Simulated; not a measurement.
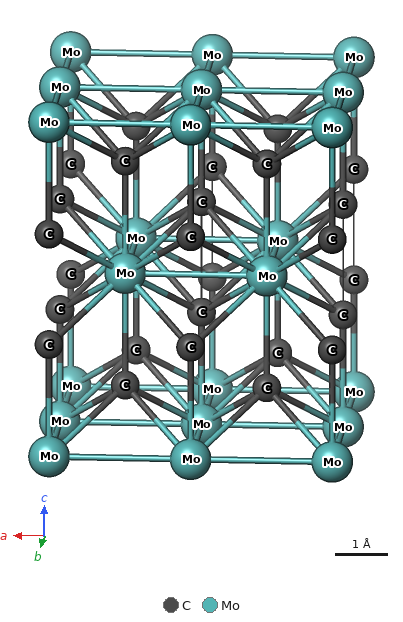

The structure as given in the input (ball-and-stick view of the cell 2 times as large as that of the calculation, set on its symmetry axes, repeated 2 × 2 × 1, seen at an oblique angle).

**Geometry relaxation, with input and output: MoC₂ (part 1 of 2)**

MoC₂ (I4/mmm, 3 atoms in the cell), computed with DFT r2SCAN, scalar-relativistic, plane waves, PAW, no spin polarisation.

The structure was made by swapping elements on the sites of another compound; it need not be a known phase. It belongs to a series of runs on one base structure; here: Si -> C, W -> Mo on all its sites, cell and atoms relaxed.

### What the program printed
```
Engine: dft, x86_64-unknown-linux-gnu
Pseudopotentials: kind: paw
Pseudopotential: C, paw, valence charge 4, recommended cutoff 500 eV (meta_gga), C.paw
Pseudopotential: Mo, paw, valence charge 14, recommended cutoff 500 eV (meta_gga), Mo.paw
Functional definition: r2SCAN
  parameter k0 = 0.174
  parameter k1 = 0.065
  parameter a1 = 4.9479
  exchange = r2scan_x(k0 = k0, k1 = k1, a1 = a1)
  correlation = r2scan_c
Crystal: 3 atoms, lattice volume = 25.737 Å³
Basis set: ecut = 500 eV, 633 PW (Γ), exchange–correlation on 120×120×120 points (64 copies of the dense FFT grid, shifted against one another)
Bands: 15, of which v1, the nominal top of the filled ones, is band 11 counted from 1 (10 counted from 0)
Symmetry: 16 space group operations
Space group: I4/mmm (ITA 139), of the structure as read, at distance tolerance 3.0e-5 Å
k-points: 102 of 1000
Non-local potential: C, projectors of the file, l = 0: 2, l = 1: 2, l = 2: 1
Non-local potential: Mo, projectors of the file, l = 0: 3, l = 1: 2, l = 2: 2, l = 3: 1
PAW form: soft (Blöchl's): semilocal exchange-correlation on the pseudo side does not see the compensation charge
PAW frozen core: C, regenerated for the run's functional (the file was generated under x = pbe(κ = 0.804, μ = 0.2195149727645171), c = pbe(β = 0.06672455060314922))
PAW frozen core: Mo, regenerated for the run's functional (the file was generated under x = pbe(κ = 0.804, μ = 0.2195149727645171), c = pbe(β = 0.06672455060314922))
PAW one-centre angular grid: C, 302 points (default); XC on 239 of its mesh's 2573 points in the sphere
PAW one-centre angular grid: Mo, 590 points (default); XC on 160 Gauss nodes
Initial density: superposition of atomic densities (neutral atoms: chi_scale 0, normalization atom), corrected by the library's trained network
Initial wavefunctions: pseudopotential atomic-orbital guess
Functional: x = r2scan, c = r2scan; τ floored in thin density (d = 2e-4 eV/Å³)
SCF iter   1: F=—  HF=-5466.779788 eV  |F-HF|=—  |Δ(HF+E_count)|=         —  Δρ=1.40e-2  dr2=2.53e-2  dr2_τ=1.21e-1  ethr=1.77e-3  ⟨swp⟩=5.1  Hψ=8171  notcnv=0
preconditioner: auto → Kerker (q_TF=auto, 2.658 Å⁻¹)  [metal: Δε(μ)=0.033 eV  Ē_g=9.664 eV  σ=0.100 eV  W_gap=0.18  n_scr=10 (ndim 8)  ℏωp=27.4 eV  f_vac=0.000  D(μ)=0.84/eV (n_scr^D=2)]
SCF iter   2: F=—  HF=-5466.834995 eV  |F-HF|=—  |Δ(HF+E_count)|=   5.52e-2  Δρ=8.12e-3  dr2=8.88e-3  dr2_τ=3.24e-4  ethr=1.15e-4  ⟨swp⟩=2.0  Hψ=3452  notcnv=0  defer=10
SCF iter   3: F=—  HF=-5466.834683 eV  |F-HF|=—  |Δ(HF+E_count)|=   3.11e-4  Δρ=2.61e-3  dr2=2.24e-3  dr2_τ=5.64e-4  ethr=4.03e-5  ⟨swp⟩=2.4  Hψ=2384  notcnv=0  defer=10
SCF iter   4: F=—  HF=-5466.834475 eV  |F-HF|=—  |Δ(HF+E_count)|=   2.08e-4  Δρ=7.92e-4  dr2=1.44e-4  dr2_τ=1.01e-5  ethr=1.02e-5  ⟨swp⟩=2.1  Hψ=1841  notcnv=0  defer=10
SCF iter   5: F=—  HF=-5466.834516 eV  |F-HF|=—  |Δ(HF+E_count)|=   4.10e-5  Δρ=1.95e-4  dr2=9.06e-6  dr2_τ=5.57e-7  ethr=6.55e-7  ⟨swp⟩=2.2  Hψ=2146  notcnv=0  defer=10
SCF iter   6: F=—  HF=-5466.834519 eV  |F-HF|=—  |Δ(HF+E_count)|=   2.39e-6  Δρ=3.03e-5  dr2=1.66e-7  dr2_τ=9.62e-9  ethr=4.12e-8  ⟨swp⟩=2.1  Hψ=2239  notcnv=0  defer=10
SCF iter   7: F=-5466.834519 eV  HF=-5466.834519 eV  |F-HF|=3.78e-9  |Δ(HF+E_count)|=   1.53e-7  Δρ=5.59e-6  dr2=8.51e-9  dr2_τ=1.28e-9  ethr=4.55e-10  ⟨swp⟩=5.4  Hψ=6687  notcnv=0
SCF 1 converged in 7 iterations: F = -5466.834519 eV  dr2 = 8.51e-9
  greatest PAW one-centre occupation: 0.997 electrons in one spin orbital (limit 2), on the Mo atom at site 2 (counted from 0), in its partial waves of l = 0
relax step   1: F+E_penalty+E_count = -5466.83451886 eV  Δ(F+E_penalty+E_count) = +0.000e0 eV  max|allowed force component| = 6.319e-1 eV/Å  Δτ_max = 0.0000 Å  P = +8.491 GPa  Ω = 25.737 Å³  (7 SCF iters, dr2 threshold 1.00e-7 eV, accepted)
Crystal: 3 atoms, lattice volume = 26.566 Å³
Basis set: ecut = 500 eV, 657 PW (Γ), exchange–correlation on 120×120×120 points (64 copies of the dense FFT grid, shifted against one another)
Initial density: handed on by an earlier stage of this run
Initial wavefunctions: those handed on with the density
iter 1 solved again at ethr=3.92e-5 eV; its pass at ethr=3.10e-3 eV (dr2=8.62e-3 eV) is discarded
SCF iter   1: F=—  HF=-5466.859445 eV  |F-HF|=—  |Δ(HF+E_count)|=         —  Δρ=6.75e-3  dr2=8.73e-3  dr2_τ=3.98e-2  ethr=3.92e-5  ⟨swp⟩=1.0  Hψ=10855  notcnv=0
preconditioner: auto → Kerker (q_TF=auto, 2.644 Å⁻¹)  [metal: Δε(μ)=0.076 eV  Ē_g=9.337 eV  σ=0.100 eV  W_gap=0.40  n_scr=10 (ndim 8)  ℏωp=27.0 eV  f_vac=0.000  D(μ)=0.86/eV (n_scr^D=2)]
SCF iter   2: F=—  HF=-5466.896513 eV  |F-HF|=—  |Δ(HF+E_count)|=   3.71e-2  Δρ=4.46e-3  dr2=3.85e-3  dr2_τ=9.04e-5  ethr=3.92e-5  ⟨swp⟩=2.0  Hψ=2577  notcnv=0
SCF iter   3: F=—  HF=-5466.896320 eV  |F-HF|=—  |Δ(HF+E_count)|=   1.93e-4  Δρ=2.34e-3  dr2=2.35e-3  dr2_τ=4.43e-4  ethr=1.75e-5  ⟨swp⟩=2.0  Hψ=2240  notcnv=0
SCF iter   4: F=—  HF=-5466.895965 eV  |F-HF|=—  |Δ(HF+E_count)|=   3.56e-4  Δρ=7.57e-4  dr2=2.31e-4  dr2_τ=1.17e-5  ethr=1.07e-5  ⟨swp⟩=2.0  Hψ=1764  notcnv=0
SCF iter   5: F=—  HF=-5466.895936 eV  |F-HF|=—  |Δ(HF+E_count)|=   2.89e-5  Δρ=2.45e-4  dr2=1.77e-5  dr2_τ=5.63e-7  ethr=1.05e-6  ⟨swp⟩=2.1  Hψ=1853  notcnv=0
SCF iter   6: F=—  HF=-5466.895937 eV  |F-HF|=—  |Δ(HF+E_count)|=   1.07e-6  Δρ=3.98e-5  dr2=4.46e-7  dr2_τ=4.90e-8  ethr=8.02e-8  ⟨swp⟩=2.5  Hψ=2305  notcnv=0
SCF iter   7: F=-5466.895937 eV  HF=-5466.895937 eV  |F-HF|=4.54e-9  |Δ(HF+E_count)|=   1.18e-7  Δρ=7.76e-6  dr2=1.27e-8  dr2_τ=2.72e-9  ethr=1.36e-9  ⟨swp⟩=5.4  Hψ=6868  notcnv=0
SCF 2 converged in 7 iterations: F = -5466.895937 eV  dr2 = 1.27e-8
relax step   2: F+E_penalty+E_count = -5466.89593690 eV  Δ(F+E_penalty+E_count) = -6.142e-2 eV  max|allowed force component| = 6.180e-1 eV/Å  Δτ_max = 0.0295 Å  P = -1.231 GPa  Ω = 26.566 Å³  energy of the carried Pulay correction = -2.981e-4 eV  (7 SCF iters, dr2 threshold 3.00e-7 eV, accepted)
Crystal: 3 atoms, lattice volume = 26.788 Å³
Basis set: ecut = 500 eV, 681 PW (Γ), exchange–correlation on 120×120×120 points (64 copies of the dense FFT grid, shifted against one another)
iter 1 solved again at ethr=1.81e-5 eV; its pass at ethr=3.10e-3 eV (dr2=3.98e-3 eV) is discarded
SCF iter   1: F=—  HF=-5466.930594 eV  |F-HF|=—  |Δ(HF+E_count)|=         —  Δρ=6.57e-3  dr2=4.10e-3  dr2_τ=1.55e-2  ethr=1.81e-5  ⟨swp⟩=1.7  Hψ=10707  notcnv=0
preconditioner: auto → Kerker (q_TF=auto, 2.640 Å⁻¹)  [metal: Δε(μ)=0.003 eV  Ē_g=9.323 eV  σ=0.100 eV  W_gap=0.01  n_scr=10 (ndim 8)  ℏωp=26.8 eV  f_vac=0.000  D(μ)=1.57/eV (n_scr^D=14)]
SCF iter   2: F=—  HF=-5466.936683 eV  |F-HF|=—  |Δ(HF+E_count)|=   6.09e-3  Δρ=4.17e-3  dr2=1.62e-3  dr2_τ=7.56e-5  ethr=1.81e-5  ⟨swp⟩=2.5  Hψ=2393  notcnv=0
SCF iter   3: F=—  HF=-5466.937446 eV  |F-HF|=—  |Δ(HF+E_count)|=   7.63e-4  Δρ=1.27e-3  dr2=5.49e-4  dr2_τ=1.31e-4  ethr=7.36e-6  ⟨swp⟩=2.3  Hψ=2282  notcnv=0
SCF iter   4: F=—  HF=-5466.937403 eV  |F-HF|=—  |Δ(HF+E_count)|=   4.27e-5  Δρ=2.85e-4  dr2=2.11e-5  dr2_τ=1.50e-6  ethr=2.50e-6  ⟨swp⟩=2.2  Hψ=1881  notcnv=0
SCF iter   5: F=—  HF=-5466.937410 eV  |F-HF|=—  |Δ(HF+E_count)|=   6.53e-6  Δρ=8.32e-5  dr2=8.34e-7  dr2_τ=8.04e-8  ethr=9.58e-8  ⟨swp⟩=2.3  Hψ=2191  notcnv=0
SCF iter   6: F=-5466.937411 eV  HF=-5466.937411 eV  |F-HF|=9.16e-9  |Δ(HF+E_count)|=   1.20e-6  Δρ=1.04e-5  dr2=1.94e-8  dr2_τ=2.88e-9  ethr=1.36e-9  ⟨swp⟩=5.9  Hψ=7276  notcnv=0
SCF 3 converged in 6 iterations: F = -5466.937411 eV  dr2 = 1.94e-8
relax step   3: F+E_penalty+E_count = -5466.93741109 eV  Δ(F+E_penalty+E_count) = -4.147e-2 eV  max|allowed force component| = 8.076e-1 eV/Å  Δτ_max = 0.0334 Å  P = -2.734 GPa  Ω = 26.788 Å³  energy of the carried Pulay correction = -3.763e-4 eV  (6 SCF iters, dr2 threshold 3.00e-7 eV, accepted)
Crystal: 3 atoms, lattice volume = 27.278 Å³
Basis set: ecut = 500 eV, 695 PW (Γ), exchange–correlation on 120×120×120 points (64 copies of the dense FFT grid, shifted against one another)
iter 1 solved again at ethr=6.10e-4 eV; its pass at ethr=3.10e-3 eV (dr2=1.34e-1 eV) is discarded
SCF iter   1: F=—  HF=-5467.100003 eV  |F-HF|=—  |Δ(HF+E_count)|=         —  Δρ=2.35e-2  dr2=1.45e-1  dr2_τ=2.18e-1  ethr=6.10e-4  ⟨swp⟩=1.0  Hψ=11693  notcnv=0
eigensolver tolerance schedule calibrated: the retry pair's looser diagonalisation under-reported the residual by θ = 0.07 (0.11/decade); ethr = c·dr2/N_el runs at the constant in force after the calibration composes with the one it found (an armed cap, an earlier calibration), c = 9.0e-2
preconditioner: auto → Kerker (q_TF=auto, 2.632 Å⁻¹)  [metal: Δε(μ)=0.012 eV  Ē_g=9.349 eV  σ=0.100 eV  W_gap=0.07  n_scr=10 (ndim 8)  ℏωp=26.6 eV  f_vac=0.000  D(μ)=1.13/eV (n_scr^D=10)]
SCF iter   2: F=—  HF=-5467.142333 eV  |F-HF|=—  |Δ(HF+E_count)|=   4.23e-2  Δρ=1.05e-2  dr2=9.90e-3  dr2_τ=7.25e-3  ethr=5.95e-4  ⟨swp⟩=2.0  Hψ=2601  notcnv=0
SCF iter   3: F=—  HF=-5467.146661 eV  |F-HF|=—  |Δ(HF+E_count)|=   4.33e-3  Δρ=6.23e-3  dr2=3.59e-3  dr2_τ=1.83e-4  ethr=4.06e-5  ⟨swp⟩=1.1  Hψ=1657  notcnv=0
SCF iter   4: F=—  HF=-5467.149277 eV  |F-HF|=—  |Δ(HF+E_count)|=   2.62e-3  Δρ=5.79e-4  dr2=5.15e-5  dr2_τ=9.41e-6  ethr=1.47e-5  ⟨swp⟩=2.0  Hψ=2394  notcnv=0
SCF iter   5: F=—  HF=-5467.149315 eV  |F-HF|=—  |Δ(HF+E_count)|=   3.81e-5  Δρ=1.20e-4  dr2=2.42e-6  dr2_τ=1.36e-6  ethr=2.11e-7  ⟨swp⟩=2.0  Hψ=2552  notcnv=0
SCF iter   6: F=-5467.149317 eV  HF=-5467.149317 eV  |F-HF|=1.14e-7  |Δ(HF+E_count)|=   1.78e-6  Δρ=2.74e-5  dr2=1.12e-7  dr2_τ=1.13e-8  ethr=1.23e-9  ⟨swp⟩=7.0  Hψ=7986  notcnv=0
SCF 4 converged in 6 iterations: F = -5467.149317 eV  dr2 = 1.12e-7
relax step   4: F+E_penalty+E_count = -5467.14931681 eV  Δ(F+E_penalty+E_count) = -2.119e-1 eV  max|allowed force component| = 9.355e-1 eV/Å  Δτ_max = 0.1236 Å  P = -2.852 GPa  Ω = 27.278 Å³  energy of the carried Pulay correction = -5.467e-4 eV  (6 SCF iters, dr2 threshold 3.00e-7 eV, accepted)
Crystal: 3 atoms, lattice volume = 27.497 Å³
Basis set: ecut = 500 eV, 687 PW (Γ), exchange–correlation on 120×120×120 points (64 copies of the dense FFT grid, shifted against one another)
SCF iter   1: F=—  HF=-5467.832233 eV  |F-HF|=—  |Δ(HF+E_count)|=         —  Δρ=6.92e-2  dr2=1.27e0  dr2_τ=9.06e-1  ethr=3.10e-3  ⟨swp⟩=7.7  Hψ=10449  notcnv=0
preconditioner: auto → Kerker (q_TF=auto, 2.629 Å⁻¹)  [metal: Δε(μ)=0.042 eV  Ē_g=10.017 eV  σ=0.100 eV  W_gap=0.23  n_scr=10 (ndim 8)  ℏωp=26.5 eV  f_vac=0.000  D(μ)=1.01/eV (n_scr^D=10)]
SCF iter   2: F=—  HF=-5467.720308 eV  |F-HF|=—  |Δ(HF+E_count)|=   1.12e-1  Δρ=3.35e-2  dr2=1.88e-1  dr2_τ=3.89e-2  ethr=3.10e-3  ⟨swp⟩=2.7  Hψ=3329  notcnv=0  defer=4
SCF iter   3: F=—  HF=-5467.688810 eV  |F-HF|=—  |Δ(HF+E_count)|=   3.15e-2  Δρ=1.29e-2  dr2=3.01e-2  dr2_τ=3.83e-3  ethr=8.53e-4  ⟨swp⟩=2.7  Hψ=2542  notcnv=0  defer=4
SCF iter   4: F=—  HF=-5467.684262 eV  |F-HF|=—  |Δ(HF+E_count)|=   4.55e-3  Δρ=1.79e-3  dr2=4.54e-4  dr2_τ=3.20e-5  ethr=1.37e-4  ⟨swp⟩=2.0  Hψ=2616  notcnv=0  defer=4
SCF iter   5: F=—  HF=-5467.684690 eV  |F-HF|=—  |Δ(HF+E_count)|=   4.28e-4  Δρ=2.93e-4  dr2=2.32e-5  dr2_τ=1.47e-6  ethr=2.06e-6  ⟨swp⟩=2.3  Hψ=2628  notcnv=0  defer=4
SCF iter   6: F=—  HF=-5467.684696 eV  |F-HF|=—  |Δ(HF+E_count)|=   6.26e-6  Δρ=7.07e-5  dr2=9.23e-7  dr2_τ=7.56e-8  ethr=1.06e-7  ⟨swp⟩=2.1  Hψ=2294  notcnv=0  defer=4
SCF iter   7: F=-5467.684697 eV  HF=-5467.684697 eV  |F-HF|=3.08e-8  |Δ(HF+E_count)|=   5.48e-7  Δρ=1.50e-5  dr2=4.53e-8  dr2_τ=2.79e-9  ethr=1.36e-9  ⟨swp⟩=6.5  Hψ=7357  notcnv=0
SCF 5 converged in 7 iterations: F = -5467.684697 eV  dr2 = 4.53e-8
relax step   5: F+E_penalty+E_count = -5467.68469670 eV  Δ(F+E_penalty+E_count) = -5.354e-1 eV  max|allowed force component| = 2.370e0 eV/Å  Δτ_max = 0.1944 Å  P = +14.346 GPa  Ω = 27.497 Å³  energy of the carried Pulay correction = -6.216e-4 eV  (7 SCF iters, dr2 threshold 3.00e-7 eV, accepted)
Crystal: 3 atoms, lattice volume = 26.769 Å³
iter 1 solved again at ethr=1.38e-3 eV; its pass at ethr=3.10e-3 eV (dr2=3.04e-1 eV) is discarded
SCF iter   1: F=—  HF=-5467.920327 eV  |F-HF|=—  |Δ(HF+E_count)|=         —  Δρ=3.07e-2  dr2=3.08e-1  dr2_τ=2.74e-1  ethr=1.38e-3  ⟨swp⟩=1.0  Hψ=12027  notcnv=0
preconditioner: auto → Kerker (q_TF=auto, 2.641 Å⁻¹)  [metal: Δε(μ)=0.018 eV  Ē_g=9.818 eV  σ=0.100 eV  W_gap=0.10  n_scr=10 (ndim 8)  ℏωp=26.9 eV  f_vac=0.000  D(μ)=1.55/eV (n_scr^D=14)]
SCF iter   2: F=—  HF=-5467.950292 eV  |F-HF|=—  |Δ(HF+E_count)|=   3.00e-2  Δρ=1.51e-2  dr2=7.01e-2  dr2_τ=5.89e-3  ethr=1.38e-3  ⟨swp⟩=2.1  Hψ=2561  notcnv=0
SCF iter   3: F=—  HF=-5467.929590 eV  |F-HF|=—  |Δ(HF+E_count)|=   2.07e-2  Δρ=5.32e-3  dr2=1.03e-2  dr2_τ=1.66e-3  ethr=3.18e-4  ⟨swp⟩=2.2  Hψ=2648  notcnv=0  defer=1
SCF iter   4: F=—  HF=-5467.927522 eV  |F-HF|=—  |Δ(HF+E_count)|=   2.07e-3  Δρ=1.66e-3  dr2=3.82e-4  dr2_τ=2.31e-5  ethr=4.68e-5  ⟨swp⟩=2.2  Hψ=2510  notcnv=0  defer=1
SCF iter   5: F=—  HF=-5467.927797 eV  |F-HF|=—  |Δ(HF+E_count)|=   2.75e-4  Δρ=2.41e-4  dr2=2.18e-5  dr2_τ=2.56e-6  ethr=1.74e-6  ⟨swp⟩=2.1  Hψ=2538  notcnv=0  defer=1
SCF iter   6: F=—  HF=-5467.927798 eV  |F-HF|=—  |Δ(HF+E_count)|=   1.50e-6  Δρ=6.14e-5  dr2=5.83e-7  dr2_τ=2.78e-8  ethr=9.91e-8  ⟨swp⟩=2.1  Hψ=2256  notcnv=0  defer=1
SCF iter   7: F=-5467.927799 eV  HF=-5467.927799 eV  |F-HF|=1.97e-8  |Δ(HF+E_count)|=   6.81e-7  Δρ=1.55e-5  dr2=6.41e-8  dr2_τ=1.03e-8  ethr=1.36e-9  ⟨swp⟩=6.4  Hψ=7319  notcnv=0
SCF 6 converged in 7 iterations: F = -5467.927799 eV  dr2 = 6.41e-8
relax step   6: F+E_penalty+E_count = -5467.92779910 eV  Δ(F+E_penalty+E_count) = -2.431e-1 eV  max|allowed force component| = 1.601e0 eV/Å  Δτ_max = 0.0928 Å  P = +6.616 GPa  Ω = 26.769 Å³  energy of the carried Pulay correction = -3.697e-4 eV  (7 SCF iters, dr2 threshold 3.00e-7 eV, accepted)
Crystal: 3 atoms, lattice volume = 28.713 Å³
Basis set: ecut = 500 eV, 747 PW (Γ), exchange–correlation on 120×120×120 points (64 copies of the dense FFT grid, shifted against one another)
iter 1 solved again at ethr=3.97e-4 eV; its pass at ethr=3.10e-3 eV (dr2=8.74e-2 eV) is discarded
SCF iter   1: F=—  HF=-5467.889853 eV  |F-HF|=—  |Δ(HF+E_count)|=         —  Δρ=2.44e-2  dr2=8.81e-2  dr2_τ=1.97e-1  ethr=3.97e-4  ⟨swp⟩=1.0  Hψ=12139  notcnv=0
preconditioner: auto → Kerker (q_TF=auto, 2.610 Å⁻¹)  [metal: Δε(μ)=0.020 eV  Ē_g=9.514 eV  σ=0.100 eV  W_gap=0.11  n_scr=10 (ndim 8)  ℏωp=25.9 eV  f_vac=0.000  D(μ)=1.57/eV (n_scr^D=14)]
SCF iter   2: F=—  HF=-5468.055947 eV  |F-HF|=—  |Δ(HF+E_count)|=   1.66e-1  Δρ=1.37e-2  dr2=2.34e-2  dr2_τ=1.22e-3  ethr=3.97e-4  ⟨swp⟩=2.0  Hψ=2958  notcnv=0
SCF iter   3: F=—  HF=-5468.055124 eV  |F-HF|=—  |Δ(HF+E_count)|=   8.23e-4  Δρ=2.37e-3  dr2=1.13e-3  dr2_τ=2.90e-4  ethr=1.06e-4  ⟨swp⟩=1.7  Hψ=2016  notcnv=0
SCF iter   4: F=—  HF=-5468.055126 eV  |F-HF|=—  |Δ(HF+E_count)|=   1.70e-6  Δρ=7.30e-4  dr2=1.63e-4  dr2_τ=3.77e-5  ethr=5.13e-6  ⟨swp⟩=2.4  Hψ=2345  notcnv=0
SCF iter   5: F=—  HF=-5468.055147 eV  |F-HF|=—  |Δ(HF+E_count)|=   2.09e-5  Δρ=3.92e-4  dr2=4.44e-5  dr2_τ=2.72e-6  ethr=7.41e-7  ⟨swp⟩=2.7  Hψ=2525  notcnv=0
SCF iter   6: F=—  HF=-5468.055153 eV  |F-HF|=—  |Δ(HF+E_count)|=   6.23e-6  Δρ=6.69e-5  dr2=1.06e-6  dr2_τ=6.24e-8  ethr=2.02e-7  ⟨swp⟩=2.1  Hψ=2237  notcnv=0
SCF iter   7: F=-5468.055154 eV  HF=-5468.055154 eV  |F-HF|=2.66e-8  |Δ(HF+E_count)|=   8.21e-7  Δρ=1.34e-5  dr2=3.46e-8  dr2_τ=5.96e-9  ethr=1.36e-9  ⟨swp⟩=6.2  Hψ=7488  notcnv=0
SCF 7 converged in 7 iterations: F = -5468.055154 eV  dr2 = 3.46e-8
relax step   7: F+E_penalty+E_count = -5468.05515398 eV  Δ(F+E_penalty+E_count) = -1.274e-1 eV  max|allowed force component| = 5.288e-1 eV/Å  Δτ_max = 0.0437 Å  P = -4.366 GPa  Ω = 28.713 Å³  energy of the carried Pulay correction = -1.028e-3 eV  (7 SCF iters, dr2 threshold 3.00e-7 eV, accepted)
Crystal: 3 atoms, lattice volume = 27.936 Å³
Basis set: ecut = 500 eV, 719 PW (Γ), exchange–correlation on 120×120×120 points (64 copies of the dense FFT grid, shifted against one another)
iter 1 solved again at ethr=4.02e-5 eV; its pass at ethr=3.10e-3 eV (dr2=8.84e-3 eV) is discarded
```

Time and hardware: the r2SCAN cell relaxation behind this (3 atoms in its input) took 68 s of wall time on one thread of Intel Xeon at 2.7 GHz, with a peak memory of 0.5 GiB. The command was `dft run input.yaml --threads 1 --pin off --max-ram 2560MiB --backend cpu --events-out ev --progress --plain --runs-dir out`. The host was shared, and the program was a development build.
